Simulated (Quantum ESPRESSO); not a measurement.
Run report: Be2Si, geometry relaxation (part 1 of 2)

- system: Be2Si (Immm, 3 atoms in the cell)
- method: Kohn-Sham DFT of a periodic cell, PBE, SSSP 1.3 efficiency PBE, no spin polarisation (Quantum ESPRESSO 7.5)

The structure derives from a Materials Project entry.

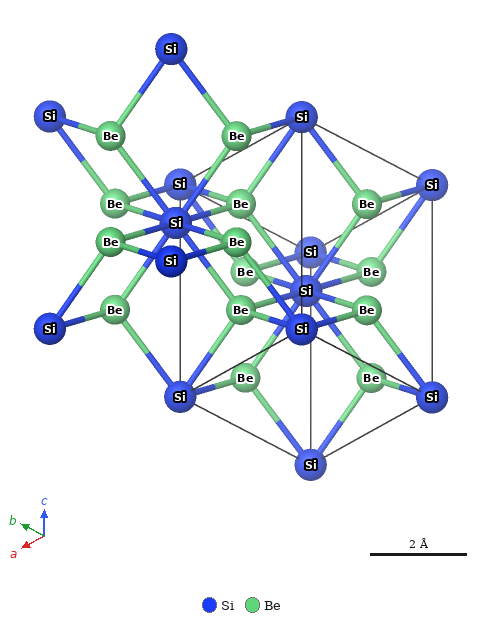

*The starting structure (ball-and-stick view of the cell 2 times as large as that of the calculation, set on its symmetry axes, repeated 1 × 2 × 1, seen at an oblique angle). An atom can appear more than once, as a periodic image.*

Near neighbours in the periodic cell (some may lie outside the picture): Si has 8 Be at 2.26 to 2.32 Å; Be has 4 Si at 2.26 to 2.32 Å.

### Summary

```csv
quantity,value
outcome,converged
space group (tolerance 0.01 Å),Immm (71)
electrons treated,12
free energy,−923.2898 eV
Fermi energy,7.584 eV
gap on the k-point mesh,none (metallic)
pressure,0.35 GPa
final volume,36.78 Å³
largest force (length of the vector) at the end,under 0.001 eV/Å
final cell,"a = 3.734 Å, b = 3.734 Å, c = 3.659 Å, α = 60.66°, β = 60.66°, γ = 61.32°"
hardware,"1 thread of Arm Neoverse V2, 24 GiB of memory available, shared host"
wall time,3.3 min
peak memory,0.22 GiB
```

Notes on the run: SCF correction compared to forces is large.

### The input
```
&CONTROL
  calculation = 'relax'
  prefix = 'pwscf'
  outdir = './tmp'
  pseudo_dir = './pseudo'
  tprnfor = .true.
  tstress = .true.
  disk_io = 'low'
  nstep = 40
  forc_conv_thr = 0.0004
  etot_conv_thr = 1d-05
/
&SYSTEM
  ibrav = 0
  nat = 3
  ntyp = 2
  ecutwfc = 55
  ecutrho = 440
  nbnd = 12
  occupations = 'smearing'
  smearing = 'fd'
  degauss = 0.00367493
/
&ELECTRONS
  conv_thr = 6d-10
  electron_maxstep = 120
  mixing_beta = 0.5
/
&IONS
  ion_dynamics = 'bfgs'
/
ATOMIC_SPECIES
Si    28.0850 Si.pbe-n-rrkjus_psl.1.0.0.UPF
Be     9.0122 be_pbe_v1.4.uspp.F.UPF
CELL_PARAMETERS angstrom
  -0.0528000000    2.6400000000    2.6400000000
   2.6400000000   -0.0528000000    2.6400000000
   2.5872000000    2.5872000000    0.0000000000
ATOMIC_POSITIONS angstrom
Si     0.0000000000    0.0000000000    0.0000000000
Be     1.2936000000    1.2936000000    1.3200000000
Be     3.8808000000    3.8808000000    3.9600000000
K_POINTS automatic
9 9 9 0 0 0
```

Run as:
```bash
OMP_NUM_THREADS=1 pw.x -in pw.in > pw.out
```

### Log
```
This program is part of the open-source Quantum ESPRESSO suite
     for quantum simulation of materials; please cite
         "P. Giannozzi et al., J. Phys.:Condens. Matter 21 395502 (2009);
         "P. Giannozzi et al., J. Phys.:Condens. Matter 29 465901 (2017);
         "P. Giannozzi et al., J. Chem. Phys. 152 154105 (2020);
          URL
     in publications or presentations arising from this work. More details at

     Message from routine setup:
     using ibrav=0 with symmetry is DISCOURAGED, use correct ibrav instead

     G-vector sticks info
     --------------------
     sticks:   dense  smooth     PW     G-vecs:    dense   smooth      PW
     Sum        1529     761    239                38723    13719    2325

     Using Slab Decomposition

     bravais-lattice index     =            0
     lattice parameter (alat)  =       7.0560  a.u.
     unit-cell volume          =     248.2359 (a.u.)^3
     number of atoms/cell      =            3
     number of atomic types    =            2
     number of electrons       =        12.00
     number of Kohn-Sham states=           12
     kinetic-energy cutoff     =      55.0000  Ry
     charge density cutoff     =     440.0000  Ry
     scf convergence threshold =      6.0E-10
     mixing beta               =       0.5000
     number of iterations used =            8  plain     mixing
     energy convergence thresh.=      1.0E-05
     force convergence thresh. =      4.0E-04
     Exchange-correlation=  SLA  PW   PBX  PBC
                           (   1   4   3   4   0   0   0)
     nstep                     =           40

     celldm(1)=   7.056043  celldm(2)=   0.000000  celldm(3)=   0.000000
     celldm(4)=   0.000000  celldm(5)=   0.000000  celldm(6)=   0.000000

     crystal axes: (cart. coord. in units of alat)
               a(1) = (  -0.014141   0.707036   0.707036 )
               a(2) = (   0.707036  -0.014141   0.707036 )
               a(3) = (   0.692895   0.692895   0.000000 )

     reciprocal axes: (cart. coord. in units 2 pi/alat)
               b(1) = ( -0.693311  0.693311  0.707177 )
               b(2) = (  0.693311 -0.693311  0.707177 )
               b(3) = (  0.721610  0.721610 -0.707177 )

     PseudoPot. # 1 for Si read from file:
     Si.pbe-n-rrkjus_psl.1.0.0.UPF
     Pseudo is Ultrasoft + core correction, Zval =  4.0
     Generated using "atomic" code by A. Dal Corso  v.5.1
     Using radial grid of 1141 points,  6 beta functions with:
                l(1) =   0
                l(2) =   0
                l(3) =   1
                l(4) =   1
                l(5) =   2
                l(6) =   2
     Q(r) pseudized with 0 coefficients

     PseudoPot. # 2 for Be read from file:
     be_pbe_v1.4.uspp.F.UPF
     Pseudo is Ultrasoft, Zval =  4.0
     Generated by new atomic code, or converted to UPF format
     Using radial grid of  769 points,  6 beta functions with:
                l(1) =   0
                l(2) =   0
                l(3) =   0
                l(4) =   1
                l(5) =   1
                l(6) =   2
     Q(r) pseudized with 10 coefficients,  rinner =    1.000   1.000   1.000
                                                       1.000   1.000

     atomic species   valence    mass     pseudopotential
     Si                4.00    28.08500     Si( 1.00)
     Be                4.00     9.01220     Be( 1.00)

      8 Sym. Ops., with inversion, found

   Cartesian axes

     site n.     atom                  positions (alat units)
         1        Si     tau(   1) = (   0.0000000   0.0000000   0.0000000  )
         2        Be     tau(   2) = (   0.3464477   0.3464477   0.3535180  )
         3        Be     tau(   3) = (   1.0393430   1.0393430   1.0605541  )

     number of k points=   125  Fermi-Dirac smearing, width (Ry)=  0.0037

     Number of k-points >= 100: set verbosity='high' to print them.

     Dense  grid:    38723 G-vectors     FFT dimensions: (  48,  48,  48)

     Smooth grid:    13719 G-vectors     FFT dimensions: (  36,  36,  36)

     Initial potential from superposition of free atoms

     starting charge      11.9991, renormalised to      12.0000
     Starting wfcs are   14 randomized atomic wfcs

     Self-consistent Calculation

     iteration #  1     ecut=    55.00 Ry     beta= 0.50
     Davidson diagonalization with overlap
     ethr =  1.00E-02,  avg # of iterations =  3.6

     Threshold (ethr) on eigenvalues was too large:
     Diagonalizing with lowered threshold

     Davidson diagonalization with overlap
     ethr =  1.84E-04,  avg # of iterations =  4.1

     total energy              =     -67.85947381 Ry
     estimated scf accuracy    <       0.02267627 Ry

     iteration #  2     ecut=    55.00 Ry     beta= 0.50
     Davidson diagonalization with overlap
     ethr =  1.89E-04,  avg # of iterations =  1.1

     total energy              =     -67.86005720 Ry
     estimated scf accuracy    <       0.00392467 Ry

     iteration #  3     ecut=    55.00 Ry     beta= 0.50
     Davidson diagonalization with overlap
     ethr =  3.27E-05,  avg # of iterations =  2.7

     total energy              =     -67.86015483 Ry
     estimated scf accuracy    <       0.00013956 Ry

     iteration #  4     ecut=    55.00 Ry     beta= 0.50
     Davidson diagonalization with overlap
     ethr =  1.16E-06,  avg # of iterations =  5.7

     total energy              =     -67.86016210 Ry
     estimated scf accuracy    <       0.00000138 Ry

     iteration #  5     ecut=    55.00 Ry     beta= 0.50
     Davidson diagonalization with overlap
     ethr =  1.15E-08,  avg # of iterations =  2.2

     total energy              =     -67.86016246 Ry
     estimated scf accuracy    <       0.00000008 Ry

     iteration #  6     ecut=    55.00 Ry     beta= 0.50
     Davidson diagonalization with overlap
     ethr =  6.25E-10,  avg # of iterations =  2.2

     total energy              =     -67.86016248 Ry
     estimated scf accuracy    <          8.6E-10 Ry

     iteration #  7     ecut=    55.00 Ry     beta= 0.50
     Davidson diagonalization with overlap
     ethr =  7.20E-12,  avg # of iterations =  3.6

     End of self-consistent calculation

     Number of k-points >= 100: set verbosity='high' to print the bands.

     the Fermi energy is     7.5852 ev

!    total energy              =     -67.86016248 Ry
     estimated scf accuracy    <          6.6E-11 Ry
     smearing contrib. (-TS)   =      -0.00019774 Ry
     internal energy E=F+TS    =     -67.85996474 Ry

     The total energy is F=E-TS. E is the sum of the following terms:
     one-electron contribution =     -32.08835023 Ry
     hartree contribution      =      11.20054030 Ry
     xc contribution           =     -16.27793334 Ry
     ewald contribution        =     -30.69422147 Ry

     convergence has been achieved in   7 iterations

     Forces acting on atoms (cartesian axes, Ry/au):

     atom    1 type  1   force =    -0.00000000    0.00000000   -0.00000000
     atom    2 type  2   force =    -0.00000000    0.00000000    0.00607087
     atom    3 type  2   force =     0.00000000   -0.00000000   -0.00607087

     Total force =     0.008586     Total SCF correction =     0.000005

     Computing stress (Cartesian axis) and pressure

          total   stress  (Ry/bohr**3)                   (kbar)     P=        5.00
   0.00005029   0.00028833  -0.00000000            7.40       42.42       -0.00
   0.00028833   0.00005029   0.00000000           42.42        7.40        0.00
   0.00000000  -0.00000000   0.00000149            0.00       -0.00        0.22

     BFGS Geometry Optimization
     Energy error            =      7.4E-05 Ry
     Gradient error          =      6.1E-03 Ry/Bohr

     number of scf cycles    =   1
     number of bfgs steps    =   0

     energy             new  =     -67.8601624813 Ry

     new trust radius        =       0.0060708673 bohr
     new conv_thr            =       0.0000000006 Ry

ATOMIC_POSITIONS (angstrom)
Si              -0.0000000000        0.0000000000       -0.0000000000
Be               1.2936000000        1.2936000000        1.3232125646
Be               3.8808000000        3.8808000000        3.9567874354

     NEW-OLD atomic charge density approx. for the potential

     Self-consistent Calculation

     iteration #  1     ecut=    55.00 Ry     beta= 0.50
     Davidson diagonalization with overlap
     ethr =  1.00E-06,  avg # of iterations =  3.0

     Threshold (ethr) on eigenvalues was too large:
     Diagonalizing with lowered threshold

     Davidson diagonalization with overlap
     ethr =  2.86E-08,  avg # of iterations =  2.0

     total energy              =     -67.86023249 Ry
     estimated scf accuracy    <       0.00000352 Ry

     iteration #  2     ecut=    55.00 Ry     beta= 0.50
     Davidson diagonalization with overlap
     ethr =  2.93E-08,  avg # of iterations =  1.1

     total energy              =     -67.86023273 Ry
     estimated scf accuracy    <       0.00000024 Ry

     iteration #  3     ecut=    55.00 Ry     beta= 0.50
     Davidson diagonalization with overlap
     ethr =  2.01E-09,  avg # of iterations =  2.0

     total energy              =     -67.86023276 Ry
     estimated scf accuracy    <       0.00000001 Ry

     iteration #  4     ecut=    55.00 Ry     beta= 0.50
     Davidson diagonalization with overlap
     ethr =  8.52E-11,  avg # of iterations =  2.1

     End of self-consistent calculation

     Number of k-points >= 100: set verbosity='high' to print the bands.

     the Fermi energy is     7.5854 ev

!    total energy              =     -67.86023277 Ry
     estimated scf accuracy    <          1.7E-10 Ry
     smearing contrib. (-TS)   =      -0.00019855 Ry
     internal energy E=F+TS    =     -67.86003422 Ry

     The total energy is F=E-TS. E is the sum of the following terms:
     one-electron contribution =     -32.08583764 Ry
     hartree contribution      =      11.19928381 Ry
     xc contribution           =     -16.27774785 Ry
     ewald contribution        =     -30.69573255 Ry

     convergence has been achieved in   4 iterations

     Forces acting on atoms (cartesian axes, Ry/au):

     atom    1 type  1   force =     0.00000000    0.00000000    0.00000000
     atom    2 type  2   force =     0.00000000   -0.00000000    0.00548674
     atom    3 type  2   force =     0.00000000   -0.00000000   -0.00548674

     Total force =     0.007759     Total SCF correction =     0.000013

     Computing stress (Cartesian axis) and pressure

          total   stress  (Ry/bohr**3)                   (kbar)     P=        4.80
   0.00004890   0.00028017   0.00000000            7.19       41.21        0.00
   0.00028017   0.00004890   0.00000000           41.21        7.19        0.00
  -0.00000000   0.00000000   0.00000010           -0.00        0.00        0.01

     Energy error            =      7.0E-05 Ry
     Gradient error          =      5.5E-03 Ry/Bohr

     number of scf cycles    =   2
     number of bfgs steps    =   1

     energy             old  =     -67.8601624813 Ry
     energy             new  =     -67.8602327658 Ry

     CASE: energy            _new < energy            _old

     WARNING: bfgs curvature condition failed, Theta= 0.885
     new trust radius        =       0.0066779540 bohr
     new conv_thr            =            4.2E-11 Ry

ATOMIC_POSITIONS (angstrom)
Si              -0.0000000000        0.0000000000       -0.0000000000
Be               1.2936000000        1.2936000000        1.3267463857
Be               3.8808000000        3.8808000000        3.9532536143

     NEW-OLD atomic charge density approx. for the potential

     Self-consistent Calculation

     iteration #  1     ecut=    55.00 Ry     beta= 0.50
     Davidson diagonalization with overlap
     ethr =  1.00E-06,  avg # of iterations =  3.0

     Threshold (ethr) on eigenvalues was too large:
     Diagonalizing with lowered threshold

     Davidson diagonalization with overlap
     ethr =  3.45E-08,  avg # of iterations =  2.0

     total energy              =     -67.86030175 Ry
     estimated scf accuracy    <       0.00000424 Ry

     iteration #  2     ecut=    55.00 Ry     beta= 0.50
     Davidson diagonalization with overlap
     ethr =  3.53E-08,  avg # of iterations =  1.1

     total energy              =     -67.86030203 Ry
     estimated scf accuracy    <       0.00000029 Ry

     iteration #  3     ecut=    55.00 Ry     beta= 0.50
     Davidson diagonalization with overlap
     ethr =  2.42E-09,  avg # of iterations =  2.0

     total energy              =     -67.86030207 Ry
     estimated scf accuracy    <       0.00000001 Ry

     iteration #  4     ecut=    55.00 Ry     beta= 0.50
     Davidson diagonalization with overlap
     ethr =  1.03E-10,  avg # of iterations =  2.2

     total energy              =     -67.86030207 Ry
     estimated scf accuracy    <          2.0E-10 Ry

     iteration #  5     ecut=    55.00 Ry     beta= 0.50
     Davidson diagonalization with overlap
     ethr =  1.65E-12,  avg # of iterations =  3.6

     End of self-consistent calculation

     Number of k-points >= 100: set verbosity='high' to print the bands.

     the Fermi energy is     7.5856 ev

!    total energy              =     -67.86030208 Ry
     estimated scf accuracy    <          1.4E-11 Ry
     smearing contrib. (-TS)   =      -0.00019924 Ry
     internal energy E=F+TS    =     -67.86010284 Ry

     The total energy is F=E-TS. E is the sum of the following terms:
     one-electron contribution =     -32.08331422 Ry
     hartree contribution      =      11.19802524 Ry
     xc contribution           =     -16.27755739 Ry
     ewald contribution        =     -30.69725646 Ry

     convergence has been achieved in   5 iterations

     Forces acting on atoms (cartesian axes, Ry/au):

     atom    1 type  1   force =     0.00000000    0.00000000   -0.00000000
     atom    2 type  2   force =     0.00000000   -0.00000000    0.00487228
     atom    3 type  2   force =    -0.00000000    0.00000000   -0.00487228

     Total force =     0.006890     Total SCF correction =     0.000002

     Computing stress (Cartesian axis) and pressure

          total   stress  (Ry/bohr**3)                   (kbar)     P=        4.60
   0.00004748   0.00027110  -0.00000000            6.98       39.88       -0.00
   0.00027110   0.00004748   0.00000000           39.88        6.98        0.00
  -0.00000000  -0.00000000  -0.00000123           -0.00       -0.00       -0.18

     Energy error            =      6.9E-05 Ry
     Gradient error          =      4.9E-03 Ry/Bohr

     number of scf cycles    =   3
     number of bfgs steps    =   2

     energy             old  =     -67.8602327658 Ry
     energy             new  =     -67.8603020752 Ry

     CASE: energy            _new < energy            _old

     new trust radius        =       0.0100169310 bohr
     new conv_thr            =            4.2E-11 Ry

ATOMIC_POSITIONS (angstrom)
Si              -0.0000000000        0.0000000000       -0.0000000000
Be               1.2936000000        1.2936000000        1.3320471173
Be               3.8808000000        3.8808000000        3.9479528827

     NEW-OLD atomic charge density approx. for the potential

     Self-consistent Calculation

     iteration #  1     ecut=    55.00 Ry     beta= 0.50
     Davidson diagonalization with overlap
     ethr =  1.00E-06,  avg # of iterations =  4.3

     Threshold (ethr) on eigenvalues was too large:
     Diagonalizing with lowered threshold

     Davidson diagonalization with overlap
     ethr =  7.90E-08,  avg # of iterations =  1.2

     total energy              =     -67.86038953 Ry
     estimated scf accuracy    <       0.00000962 Ry

     iteration #  2     ecut=    55.00 Ry     beta= 0.50
     Davidson diagonalization with overlap
     ethr =  8.02E-08,  avg # of iterations =  1.1

     total energy              =     -67.86039017 Ry
     estimated scf accuracy    <       0.00000065 Ry

     iteration #  3     ecut=    55.00 Ry     beta= 0.50
     Davidson diagonalization with overlap
     ethr =  5.43E-09,  avg # of iterations =  2.0

     total energy              =     -67.86039027 Ry
     estimated scf accuracy    <       0.00000003 Ry

     iteration #  4     ecut=    55.00 Ry     beta= 0.50
     Davidson diagonalization with overlap
     ethr =  2.38E-10,  avg # of iterations =  2.1

     total energy              =     -67.86039027 Ry
     estimated scf accuracy    <          3.8E-10 Ry

     iteration #  5     ecut=    55.00 Ry     beta= 0.50
     Davidson diagonalization with overlap
     ethr =  3.17E-12,  avg # of iterations =  3.9

     End of self-consistent calculation

     Number of k-points >= 100: set verbosity='high' to print the bands.

     the Fermi energy is     7.5859 ev
```
